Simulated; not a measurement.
# Computing U for Gd in GdAgGe

Wanted: U for Gd in GdAgGe without fitting to experiment.

Method: functionals named at each step; plane waves, collinear spin, no spin–orbit coupling.

### 1. The structure

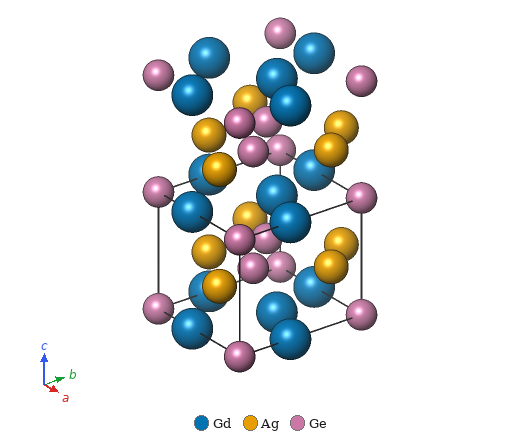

The cell as given, slightly off an axis (gadolinium blue, silver orange, germanium pink). 1×1×2 cells are drawn. Some periodic images of atoms are drawn too.

As a file:

```cif
data_structure
_symmetry_space_group_name_H-M 'P 1'
_symmetry_Int_Tables_number 1
_cell_length_a 7.1654
_cell_length_b 7.1654
_cell_length_c 4.2341
_cell_angle_alpha 90.000
_cell_angle_beta 90.000
_cell_angle_gamma 120.000
_cell_volume 188.27
loop_
_atom_site_label
_atom_site_type_symbol
_atom_site_fract_x
_atom_site_fract_y
_atom_site_fract_z
_atom_site_occupancy
Gd1 Gd 0.41674 0.00000 0.00000 1
Gd2 Gd 0.58326 0.58326 0.00000 1
Gd3 Gd 0.00000 0.41674 0.00000 1
Ag4 Ag 0.75131 0.00000 0.50000 1
Ag5 Ag 0.24869 0.24869 0.50000 1
Ag6 Ag 0.00000 0.75131 0.50000 1
Ge7 Ge 0.66667 0.33333 0.50000 1
Ge8 Ge 0.33333 0.66667 0.50000 1
Ge9 Ge 0.00000 0.00000 0.00000 1
```

### 2. The reference order

The response depends on the magnetic state, so a state is chosen first, with a typed U.

2 starts were run under PBE with U = 6.12 eV on Gd f; the lowest per atom is taken, and its run is shown. Energies are taken at zero occupation width.

input.yaml

```yaml
crystal:
  lattice:
    - [7.1654, 0.0, 0.0]
    - [-3.5827, 6.205418428, 0.0]
    - [0.0, 0.0, 4.2341]
  atoms:
    - { symbol: Gd, position: [0.41674, 0.0, 0.0], spin: 7.0 }
    - { symbol: Gd, position: [0.58326, 0.58326, 0.0], spin: 7.0 }
    - { symbol: Gd, position: [0.0, 0.41674, 0.0], spin: -7.0 }
    - { symbol: Ag, position: [0.75131, 0.0, 0.5] }
    - { symbol: Ag, position: [0.24869, 0.24869, 0.5] }
    - { symbol: Ag, position: [0.0, 0.75131, 0.5] }
    - { symbol: Ge, position: [0.666666667, 0.333333333, 0.5] }
    - { symbol: Ge, position: [0.333333333, 0.666666667, 0.5] }
    - { symbol: Ge, position: [0.0, 0.0, 0.0] }
magnetization:
  spin_polarized: true
kpoints:
  mp_grid: { grid: [6, 6, 9] }
hamiltonian:
  xc: pbe
  hubbard: { sites: [{ species: Gd, l: f, u_eff: 6.12 }] }
scf:
  occupations: { method: fermi_dirac, width: 0.1 }
output:
  eigenvalues: true
  write_density: true
  write_potential: true
  elf: true
  volumetric_format: npy
```

The run is started by

```console
$ dft run input.yaml --threads 4 --pin off --max-ram 9216MiB --backend cpu --events-out ev --progress --plain --runs-dir out
```

Numbers of over 12 decimals in the logs are rounded to 6 here.

What it wrote:

```text
Gd: projections on atomic orbitals take those of the free atom [Kr 4d10] 4f7 5s2 5p6 5d1 6s2, of charge +0.00 (hamiltonian.pseudopotentials.projection_atoms); the dataset's partial waves leave at most 2.5e-4 of an orbital's norm unspanned inside its sphere
Ag: projections on atomic orbitals take those of the free atom [Ar 3d10] 4s2 4p6 4d10 5s1, of charge +0.00 (hamiltonian.pseudopotentials.projection_atoms); the dataset's partial waves leave at most 1.2e-5 of an orbital's norm unspanned inside its sphere
Ge: projections on atomic orbitals take those of the free atom [Ar] 3d10 4s2 4p2, of charge +0.00 (hamiltonian.pseudopotentials.projection_atoms); the dataset's partial waves leave at most 1.2e-6 of an orbital's norm unspanned inside its sphere
Engine: dft, aarch64-unknown-linux-gnu
Pseudopotentials: kind: paw
Pseudopotential: Gd, paw, valence charge 18, recommended cutoff 420 eV (normal), Gd.paw
Pseudopotential: Ag, paw, valence charge 19, recommended cutoff 420 eV (normal), Ag.paw
Pseudopotential: Ge, paw, valence charge 14, recommended cutoff 420 eV (normal), Ge.paw
Functional definition: PBE
  parameter kappa = 0.804
  parameter beta = 0.066725
  exchange = pbe_x(kappa = kappa, mu = beta*pi^2/3)
  correlation = pbe_c(beta = beta)
Crystal: 9 atoms, lattice volume = 188.266 Å³
Basis set: ecut = 420 eV, 3645 PW (Γ)
Bands: 105, of which v1, the nominal top of the filled ones, is band 77 counted from 1 (76 counted from 0)
Symmetry: 4 space group operations
Space group: Amm2 (ITA 38), of the structure as read, at distance tolerance 5.7e-5 Å
[...]
Spin contamination: 7.1566 ħ² per cell (⟨S²⟩ above its minimum at these occupations)
Per-site moments (μB) at R_I (Å): [(7.086239, 1.231770), (7.086239, 1.231770), (-7.115206, 1.231770), (-0.00801722, 1.131276), (-0.00801722, 1.131276), (-0.00520963, 1.131276), (-0.021052, 1.131276), (-0.021052, 1.131276), (-0.013220, 1.141462)]
Free energy (F): -63658.669059 eV
Harris-Foulkes:  -63658.669059 eV  (|F-HF|=1.73e-8)
Internal energy: -63658.618766 eV  (E = F + TS)
E sigma→0 (E₀):  -63658.643912 eV
Entropy (-TS):   -0.050293 eV (-5.588 meV/atom)
Fermi energy:    14.690693 eV
--- Per-component energies (eV) ---
  E_band       = -1094.893096
  E_kinetic    = 3135.015894
  E_local      = -19491.329547  (includes V_loc(G=0)·N_el)
  E_nonlocal   = 2343.405086
  E_hartree    = 8560.113819
  E_xc         = -1490.333083
  E_vxc        = -1669.550473  (∫ρ·V_xc dr)
  E_hubbard    = 0.206304  (on-site DFT+U / exact-exchange correction)
  E_vhub       = -63.988568  (the Hubbard potential's part of the band-sum identity)
  E_paw        = -37102.521571  (= ΣΔE_a)
  E_vpaw       = -2468.669312  (= ΣTr[D̂ρ^β])
  E_aug_tail   = 0.001720  (compensation charges beyond the density's cutoff)
  E_ewald      = -19613.177387
  E_smearing   = -0.050293  (= −TS)
  E_closure    = 0.000000  (closes the sum)
  Σ components = -63658.669059   (vs F -63658.669059, Δ=0.00e0)
--- Band table (eV; the first three rows and the last of 130) ---
  k-point 0 ↑: bands = [... 73 lower, 11.8258, 11.9325, 13.2946, 14.0904, 14.3546, 14.6161, 14.7983, 15.3080, ... 24 higher]
  k-point 1 ↑: bands = [... 73 lower, 11.9182, 12.0326, 13.2406, 13.3044, 14.5016, 14.5566, 14.7569, 15.0071, ... 24 higher]
  k-point 2 ↑: bands = [... 73 lower, 12.1610, 12.2454, 12.3770, 13.3394, 13.5220, 14.0794, 14.0883, 15.3216, ... 24 higher]
  k-point 64 ↓: bands = [... 73 lower, 15.4846, 15.9565, 16.1614, 16.7603, 16.9374, 17.2424, 17.4162, 17.4360, ... 24 higher]
Occupation matrices written to <dir>
[key lines of the parts left out:]
SCF converged after 18 iterations (9 of them in the search for the orbital order of the open f shells)
Magnetization: 7.0698 μB (80.0349 up, 72.9651 down)
```

Elapsed: 4.1 min, on 4 threads of Arm Neoverse V1, shared host; peak memory 2.5 GiB; 16 min of CPU time.

In the SCF lines HF is the Harris–Foulkes energy and dr2 the Hartree energy of the density residual, in eV; the loop may stop once dr2 is under the threshold and the program's other checks hold. Hψ counts applications of the Hamiltonian.

| start | atoms | final state | energy (meV an atom) |
| --- | --- | --- | --- |
| parallel +++ | 9 | ferromagnetic | 3.6 |
| uncompensated ++− | 9 | ferrimagnetic | 0.0 |

Spin moment in the sphere by atom:

| atom | spin moment in the sphere (μB) |
| --- | --- |
| Gd1 | 7.09 |
| Gd2 | 7.09 |
| Gd3 | -7.12 |
| Ag4 | -0.01 |
| Ag5 | -0.01 |
| Ag6 | -0.01 |
| Ge7 | -0.02 |
| Ge8 | -0.02 |
| Ge9 | -0.01 |

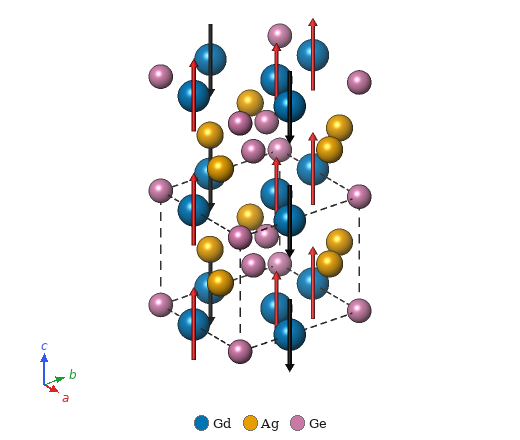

Spin moment in the sphere as arrows, the longest 7.12 μB. Up and down stand for the sign. Arrows give size and sign along the axis of quantisation, drawn up and down the page. The two directions have two colours. 1×1×2 cells are drawn. Some periodic images of atoms are drawn too.

Spin density of the uncompensated ++− start:

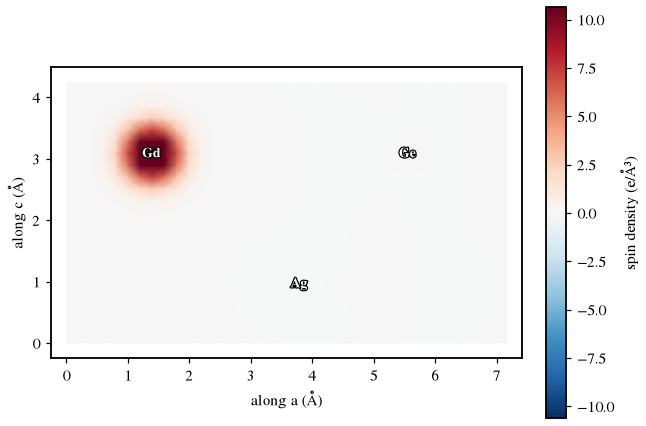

Spin density in the ac plane at fractional y = 0.000, with atoms of Gd and Ag and Ge within 0.2 Å of it. The map starts off the cell's origin, so that atoms lie inside it.

### 3. PBE

A run without U, to see what the plain functional makes of this start.

input.yaml

```yaml
crystal:
  lattice:
    - [7.1654, 0.0, 0.0]
    - [-3.5827, 6.205418428, 0.0]
    - [0.0, 0.0, 4.2341]
  atoms:
    - { symbol: Gd, position: [0.41674, 0.0, 0.0], spin: 7.8 }
    - { symbol: Gd, position: [0.58326, 0.58326, 0.0], spin: 7.8 }
    - { symbol: Gd, position: [0.0, 0.41674, 0.0], spin: -7.8 }
    - { symbol: Ag, position: [0.75131, 0.0, 0.5] }
    - { symbol: Ag, position: [0.24869, 0.24869, 0.5] }
    - { symbol: Ag, position: [0.0, 0.75131, 0.5] }
    - { symbol: Ge, position: [0.666666667, 0.333333333, 0.5] }
    - { symbol: Ge, position: [0.333333333, 0.666666667, 0.5] }
    - { symbol: Ge, position: [0.0, 0.0, 0.0] }
magnetization:
  spin_polarized: true
kpoints:
  mp_grid: { grid: [7, 7, 10] }
hamiltonian:
  xc: pbe
scf:
  occupations: { method: fermi_dirac, width: 0.1 }
output:
  eigenvalues: true
```

What it wrote:

```text
Warning: where an SCF of this run starts from atoms to list the orders of its open shells, Gd (sites 0, 1, from 0) starts with 6.64 μB on its 4f shell and 0.64 μB on its 5d shell, in the place of the 7.80 μB that the deck gives it: its open shells can hold no more by Hund's first rule. To start from spheres of the given moment, type scf.initial_density.shell_occupations: []
[...]
Crystal: 9 atoms, lattice volume = 188.266 Å³
Basis set: ecut = 420 eV, 3645 PW (Γ)
Bands: 106, of which v1, the nominal top of the filled ones, is band 77 counted from 1 (76 counted from 0)
Symmetry: 4 space group operations
[...]
k-points: 96 of 490 (time reversal used)
[...]
Starting moments: Σ|m| = 23.4 μB on 3 of 9 sites
[...]
SCF iter   1: F=—  HF=-63671.601421 eV  |F-HF|=—  |Δ(HF+E_count)|=         —  Δρ=8.83e-2 (↑8.82e-2 ↓8.83e-2)  dr2=1.09e2  dr2_m=1.08e-1  M=7.024 μB ∫|m|=21.383 μB  β_m=0.30  ethr=3.10e-3  ⟨swp⟩=5.0  Hψ=62449  notcnv=0  defer=738
[...]
SCF iter  14: F=-63659.167494 eV  HF=-63659.167494 eV  |F-HF|=2.59e-8  |Δ(HF+E_count)|=   2.28e-8  Δρ=2.30e-6 (↑1.27e-6 ↓2.30e-6)  dr2=2.54e-8  dr2_m=1.85e-9  M=7.022 μB ∫|m|=21.481 μB  ethr=6.54e-11  ⟨swp⟩=11.0  Hψ=60943  notcnv=0
SCF 1 converged in 14 iterations: F = -63659.167494 eV  dr2 = 2.54e-8
[...]
SCF converged after 14 iterations
Magnetization: 7.0217 μB (80.0108 up, 72.9892 down)
Absolute magnetization: 21.4880 μB (∫|ρ↑−ρ↓|, with the PAW one-centre terms)
[...]
Per-site moments (μB) at R_I (Å): [(6.965395, 1.231770), (6.965395, 1.231770), (-6.978659, 1.231770), (-0.00397851, 1.131276), (-0.00397851, 1.131276), (-0.00322238, 1.131276), (-0.015350, 1.131276), (-0.015350, 1.131276), (-0.009931, 1.141462)]
Free energy (F): -63659.167494 eV
[...]
Internal energy: -63659.087559 eV  (E = F + TS)
E sigma→0 (E₀):  -63659.127527 eV
Entropy (-TS):   -0.079935 eV (-8.882 meV/atom)
Fermi energy:    14.620103 eV
[...]
--- Band table (eV; the first three rows and the last of 192) ---
  k-point 0 ↑: bands = [... 73 lower, 11.8156, 11.9217, 13.3119, 14.1129, 14.2669, 14.6358, 14.6634, 15.1320, ... 25 higher]
  k-point 1 ↑: bands = [... 73 lower, 11.8904, 12.0024, 13.3205, 13.3491, 14.5081, 14.5372, 14.7223, 14.8039, ... 25 higher]
  k-point 2 ↑: bands = [... 73 lower, 12.1520, 12.2794, 12.3844, 13.3495, 13.7193, 14.1483, 14.1937, 15.0899, ... 25 higher]
  k-point 95 ↓: bands = [... 73 lower, 15.1154, 15.1666, 15.2078, 15.2402, 15.2486, 15.2875, 15.2921, 15.3169, ... 25 higher]
```

Wall time 3.2 min (4 threads); peak memory 2.6 GiB; 13 min of CPU time.

Numbers from this step:

```
net moment     : 7.022 μB
final state    : ferrimagnetic
largest moment : 6.979 μB
```

### 4. PBE, one cell

The cheapest recipe shifts the site in the one cell.

input.yaml, as its differences from that of step 3:

```diff
@@ -18,5 +18,6 @@
 kpoints:
-  mp_grid: { grid: [7, 7, 10] }
+  mp_grid: { grid: [5, 5, 7] }
 hamiltonian:
   xc: pbe
+  hubbard: { sites: [{ species: Gd, l: f, u_eff: linear-response }] }
 scf:
```

What it wrote:

```text
[...]
davidson cushion auto → off  (block headroom 25 ≥ Hubbard manifold empty extent 10; pin scf.eigensolver.cushion to override)
LR-U cycle 1: input U_eff = [0.000, 0.000, 0.000] eV
Crystal: 9 atoms, lattice volume = 188.266 Å³
Basis set: ecut = 420 eV, 3645 PW (Γ)
Bands: 106, of which v1, the nominal top of the filled ones, is band 77 counted from 1 (76 counted from 0)
Symmetry: 4 space group operations
[...]
k-points: 36 of 175 (time reversal used)
[...]
Starting moments: Σ|m| = 23.4 μB on 3 of 9 sites
[...]
SCF iter   1: F=—  HF=-63667.237489 eV  |F-HF|=—  |Δ(HF+E_count)|=         —  Δρ=1.90e-1 (↑1.90e-1 ↓1.80e-1)  dr2=3.69e2  dr2_m=1.09e1  M=5.222 μB ∫|m|=16.053 μB  β_m=0.30  ethr=1.00e-1  ⟨swp⟩=5.0  Hψ=19107  notcnv=0
[...]
SCF iter  13: F=—  HF=-63659.108321 eV  |F-HF|=—  |Δ(HF+E_count)|=   5.46e-2  Δρ=8.86e-4 (↑8.02e-4 ↓8.86e-4)  dr2=2.22e-4  dr2_m=1.16e-3  M=7.032 μB ∫|m|=21.482 μB  β_m=0.30  ethr=3.67e-6  ⟨swp⟩=4.0  Hψ=16751  notcnv=0  defer=1
[...]
spin-set hold released at iteration 13 (site moments contracting): the magnetisation degrees of freedom join the quasi-Newton model from the next iteration; the mixer history was flushed
SCF iter  14: F=—  HF=-63659.136631 eV  |F-HF|=—  |Δ(HF+E_count)|=   2.83e-2  Δρ=6.30e-4 (↑5.29e-4 ↓6.30e-4)  dr2=5.15e-4  dr2_m=4.54e-4  M=7.034 μB ∫|m|=21.487 μB  β_m=0.65  ethr=1.45e-7  ⟨swp⟩=4.1  Hψ=19028  notcnv=0
[...]
SCF iter  27: F=-63659.165921 eV  HF=-63659.165921 eV  |F-HF|=1.46e-11  |Δ(HF+E_count)|=  1.46e-11  Δρ=3.81e-8 (↑2.31e-8 ↓3.81e-8)  dr2=4.55e-12  dr2_m=6.79e-13  M=7.034 μB ∫|m|=21.485 μB  ethr=3.39e-12 (applied; sched 1.00e-12)  ⟨swp⟩=2.0  Hψ=13936  notcnv=0
SCF 1 converged in 27 iterations: F = -63659.165921 eV  dr2 = 4.55e-12
[...]
Symmetry: 2 space group operations
k-points: 52 of 175 (time reversal used)
[...]
Starting moments: Σ|m| = 23.4 μB on 3 of 9 sites; this step starts from the density that it was given
[...]
SCF 2 converged in 11 iterations: F = -63659.076968 eV  dr2 = 6.08e-12
[...]
SCF 3 converged in 12 iterations: F = -63659.254890 eV  dr2 = 4.36e-12
[...]
SCF 4 converged in 11 iterations: F = -63659.076998 eV  dr2 = 8.04e-12
[...]
SCF 5 converged in 11 iterations: F = -63659.254861 eV  dr2 = 6.82e-12
LR-U cycle 1: largest |computed − input| of the U and V asked for = 5.2712 eV
LR-U result after 1 cycle(s), on one cell, whose images are shifted too, at d_alpha = 0.0125 eV:
  orbit [0, 1]: n₀ = 7.1169, χ₀ = -0.2191 eV⁻¹, χ = -0.1015 eV⁻¹, U = 5.271 eV (written back: yes)
  orbit [2]: n₀ = 7.1145, χ₀ = -0.2219 eV⁻¹, χ = -0.1024 eV⁻¹, U = 5.248 eV (written back: yes)
Signs of the perturbation — the screened responses to the two lie 0.51 % off their mean on orbit [2]
[...]
SCF 6 converged in 15 iterations: F = -63658.699581 eV  dr2 = 1.54e-8
SCF converged after 15 iterations
Magnetization: 7.0704 μB (80.0352 up, 72.9648 down)
Absolute magnetization: 21.9362 μB (∫|ρ↑−ρ↓|, with the PAW one-centre terms)
[...]
Per-site moments (μB) at R_I (Å): [(7.082031, 1.231770), (7.082031, 1.231770), (-7.109822, 1.231770), (-0.00762115, 1.131276), (-0.00762115, 1.131276), (-0.00525383, 1.131276), (-0.020893, 1.131276), (-0.020893, 1.131276), (-0.012873, 1.141462)]
Free energy (F): -63658.699581 eV
[...]
Internal energy: -63658.648478 eV  (E = F + TS)
E sigma→0 (E₀):  -63658.674029 eV
Entropy (-TS):   -0.051103 eV (-5.678 meV/atom)
Fermi energy:    14.658731 eV
[...]
--- Band table (eV; the first three rows and the last of 72) ---
  k-point 0 ↑: bands = [... 73 lower, 11.8248, 11.9315, 13.2974, 14.0917, 14.3518, 14.6156, 14.7920, 15.3096, ... 25 higher]
  k-point 1 ↑: bands = [... 73 lower, 11.9842, 12.1031, 12.9352, 13.3146, 14.3577, 14.4071, 14.4762, 15.1667, ... 25 higher]
  k-point 2 ↑: bands = [... 73 lower, 11.5897, 12.5378, 12.6755, 12.8944, 13.3733, 13.7817, 13.8043, 15.4537, ... 25 higher]
  k-point 35 ↓: bands = [... 73 lower, 15.7469, 16.0634, 16.1436, 16.6282, 16.9393, 17.0301, 17.1482, 17.1820, ... 25 higher]
Occupation matrices written to <dir>
```

Run time: 11 min. Hardware: 4 threads; peak memory 2.3 GiB; 43 min of CPU time.

The response of each shell:

| site | electrons | χ₀ (1/eV) | χ (1/eV) | U (eV) |
| --- | --- | --- | --- | --- |
| Gd1 and 1 alike | 7.117 | -0.2191 | -0.1015 | 5.27 |
| Gd3 | 7.115 | -0.2219 | -0.1024 | 5.25 |

For Gd1 the on-site elements alone give 1/χ₀ − 1/χ = 5.29 eV, the inverses of the full matrices 5.25 eV, and the program reports 5.27 eV, after an interpolation towards a dense mesh that it makes on unshifted meshes and on single cells of several shells. The state, moments and gap printed next belong to the closing SCF at this U.

Numbers from this step:

- net moment: 7.07 μB
- final state: ferrimagnetic
- largest moment: 7.11 μB

U on Gd is 5.26 eV, as a mean over unlike sites. All images of the site are shifted together here, so the value is not converged.

### 5. PBE, q-mesh 1×1×2

A mesh of wavevectors stands for a supercell in which the shifted site is farther from its images.

input.yaml, as its differences from that of step 4:

```diff
@@ -18,6 +18,8 @@
 kpoints:
-  mp_grid: { grid: [5, 5, 7] }
+  mp_grid: { grid: [5, 5, 8] }
 hamiltonian:
   xc: pbe
-  hubbard: { sites: [{ species: Gd, l: f, u_eff: linear-response }] }
+  hubbard:
+    sites: [{ species: Gd, l: f, u_eff: linear-response }]
+    lr: { qmesh: [1, 1, 2] }
 scf:
```

What it wrote:

```text
Gd: projections on atomic orbitals take those of the free atom [Kr 4d10] 4f7 5s2 5p6 5d1 6s2, of charge +0.00 (hamiltonian.pseudopotentials.projection_atoms); the dataset's partial waves leave at most 2.5e-4 of an orbital's norm unspanned inside its sphere
Ag: projections on atomic orbitals take those of the free atom [Ar 3d10] 4s2 4p6 4d10 5s1, of charge +0.00 (hamiltonian.pseudopotentials.projection_atoms); the dataset's partial waves leave at most 1.2e-5 of an orbital's norm unspanned inside its sphere
Ge: projections on atomic orbitals take those of the free atom [Ar] 3d10 4s2 4p2, of charge +0.00 (hamiltonian.pseudopotentials.projection_atoms); the dataset's partial waves leave at most 1.2e-6 of an orbital's norm unspanned inside its sphere
Engine: dft, aarch64-unknown-linux-gnu
Pseudopotentials: kind: paw
Pseudopotential: Gd, paw, valence charge 18, recommended cutoff 420 eV (normal), Gd.paw
Pseudopotential: Ag, paw, valence charge 19, recommended cutoff 420 eV (normal), Ag.paw
Pseudopotential: Ge, paw, valence charge 14, recommended cutoff 420 eV (normal), Ge.paw
Functional definition: PBE
  parameter kappa = 0.804
  parameter beta = 0.066725
  exchange = pbe_x(kappa = kappa, mu = beta*pi^2/3)
  correlation = pbe_c(beta = beta)
davidson cushion auto → off  (block headroom 25 ≥ Hubbard manifold empty extent 10; pin scf.eigensolver.cushion to override)
LR-U cycle 1: input U_eff = [0.000, 0.000, 0.000] eV
Crystal: 9 atoms, lattice volume = 188.266 Å³
Basis set: ecut = 420 eV, 3645 PW (Γ)
Bands: 106, of which v1, the nominal top of the filled ones, is band 77 counted from 1 (76 counted from 0)
[...]
spin=Collinear: Kerker preconditioning applied to the charge; magnetization (m = ρ↑ − ρ↓) channel mixes plain (no charge-response kernel on spin).
[...]
spin-set hold released at iteration 6 (site moments contracting): the magnetisation degrees of freedom join the quasi-Newton model from the next iteration; the mixer history was flushed
[...]
Step cancelled. What follows is not a result of the run: it is the report of the last solve that finished, which converged after 25 SCF iterations.
Magnetization: 7.0271 μB (80.0136 up, 72.9864 down)
Absolute magnetization: 21.4901 μB (∫|ρ↑−ρ↓|, with the PAW one-centre terms)
Spin contamination: 7.1141 ħ² per cell (⟨S²⟩ above its minimum at these occupations)
Per-site moments (μB) at R_I (Å): [(6.966333, 1.231770), (6.966333, 1.231770), (-6.978743, 1.231770), (-0.0037675, 1.131276), (-0.0037675, 1.131276), (-0.00318524, 1.131276), (-0.015218, 1.131276), (-0.015218, 1.131276), (-0.00946605, 1.141462)]
Free energy (F): -63659.166094 eV
Harris-Foulkes:  -63659.166094 eV  (|F-HF|=1.46e-11)
Internal energy: -63659.086722 eV  (E = F + TS)
E sigma→0 (E₀):  -63659.126408 eV
Entropy (-TS):   -0.079371 eV (-8.819 meV/atom)
Fermi energy:    14.609034 eV
--- Per-component energies (eV) ---
  E_band       = -1015.391277
  E_kinetic    = 3128.423515
  E_local      = -19513.195349  (includes V_loc(G=0)·N_el)
  E_nonlocal   = 2358.578736
  E_hartree    = 8577.290081
  E_xc         = -1486.878812
  E_vxc        = -1665.206083  (∫ρ·V_xc dr)
  E_paw        = -37110.129226  (= ΣΔE_a)
  E_vpaw       = -2478.573960  (= ΣTr[D̂ρ^β])
  E_aug_tail   = 0.001720  (compensation charges beyond the density's cutoff)
  E_ewald      = -19613.177387
  E_smearing   = -0.079371  (= −TS)
  E_closure    = 0.000000  (closes the sum)
  Σ components = -63659.166094   (vs F -63659.166094, Δ=0.00e0)
End of that report.
Error: SIGTERM received: cancelled by the caller after 13 completed SCF iterations
```

It took 19 min on 4 threads; peak memory 4.8 GiB.

The run was stopped unfinished when the time set aside for it ran out, so what it printed is not taken as a result.

(Part 1 of 2 ends here.)

[Logs and program files are shortened in this print: banners, set-up blocks, solver, clock and traceback lines can be left out without a mark of their own.]

[Logs are printed without paths, hosts, clocks, repeated set-up lines and the standing remarks that a program may print on its own settings, such as how far it seeks lower states.]

[Hosts, paths, dates, database ids (printed as entryN), source tags and the programs' standing remarks are cut or masked in the printed files.]

[Where a cell is said to come from a database of computed structures, the database is the Materials Project.]
